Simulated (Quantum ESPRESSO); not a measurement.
# Electron–phonon coupling in Pt

Pt, cubic, space group Fm3̄m (No. 225); a = 3.889 Å. Computed with LDA in Quantum ESPRESSO: phonons by linear response on 4 × 4 × 4 wavevectors and couplings interpolated to a 32 × 32 × 32 mesh.

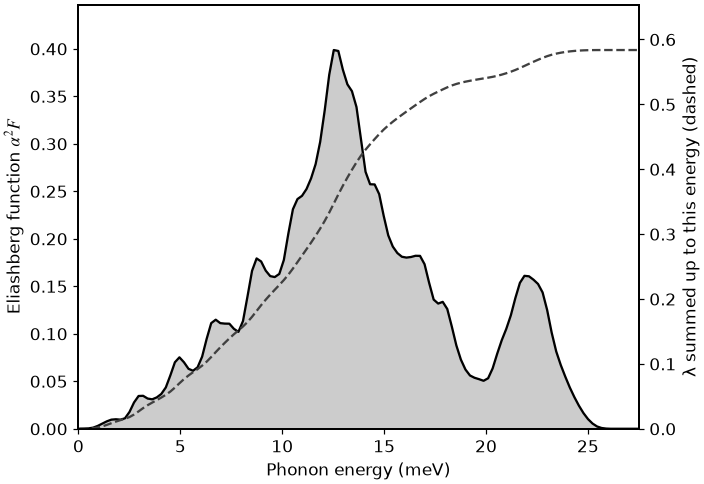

α²F counts the phonons at each energy, weighted by how strongly they scatter electrons at the Fermi level; λ is twice the integral of α²F(ω)/ω. The dashed line ends at λ = 0.58. Phonons under 11.5 meV supply half of it. The logarithmic mean of the phonon energies, weighted by the coupling, is 10.1 meV. The density of states at the Fermi level is 0.99 per eV, spin and cell.

Spin–orbit coupling is left out; with Pt in the crystal it can change these values noticeably.

Wall times in the study that this comes from, which may hold more runs than are used here (LDA, Pt, 1 atom, cutoff 1034 eV), all on 8 MPI ranks of Arm Neoverse N1, shared host:

| program | run | k-mesh | q-mesh | fine q-mesh | dense mesh | wall time |
| --- | --- | --- | --- | --- | --- | --- |
| Quantum ESPRESSO's pw.x | SCF | 12×12×12 | – | – | – | 5.2 s |
| Quantum ESPRESSO's ph.x | phonons by linear response | 12×12×12 | 4×4×4 | – | – | 24 min |
| Quantum ESPRESSO's epw.x | Eliashberg function and coupling | 8×8×8 | 4×4×4 | 16×16×16 | 32×32×32 | 23 min |

Each time is that of one step. Some steps read the files of earlier runs, which need not all be listed here.

[This study's Quantum ESPRESSO runs used version 7.5.]
